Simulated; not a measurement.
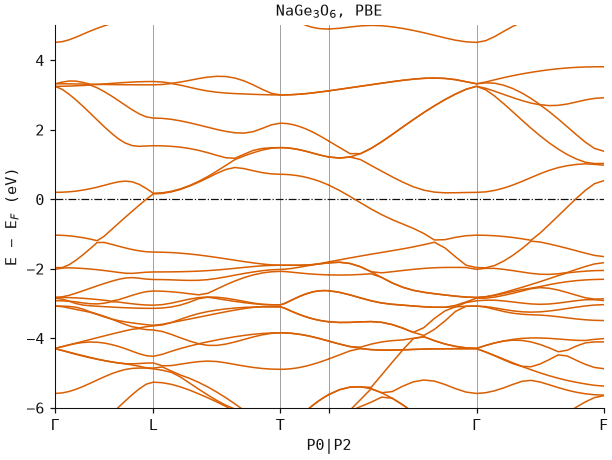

Band structure. Energies are counted from the Fermi level.

What lattice type does the k path imply?

A rhombohedral lattice: the path Γ–L–T–P0|P2–Γ–F runs through the special points of its Brillouin zone.

Structure: NaGe3O6, space group R-3m (No. 166), 10 atoms in the cell.

Computed with an electronic-structure code: DFT PBE, scalar-relativistic, plane waves, PAW, no spin polarisation, 6×6×6 k mesh.

Does this material conduct, going by its bands?

A metal: 1 band crosses the Fermi level along this path.

Which levels at Γ lie nearest to the Fermi level?

At Γ the nearest levels lie 1.03 eV below and 0.20 eV above the Fermi level.

On which lines of the path do bands cross the Fermi level?

Bands cross the Fermi level on Γ–L, P2–Γ and Γ–F, and not on L–T and T–P0.

The structure is an invented one, so it need not be a known or stable phase. The electron count is odd and the run has no spin polarisation, so a magnetic state may lie lower.

Time and hardware: the PBE single point behind this (10 atoms in its input) took 2 min of wall time on one thread of Intel Xeon Platinum 8488C (Sapphire Rapids), with a peak memory of 0.74 GiB. The host was shared, so the time is rough. The program was a development build.
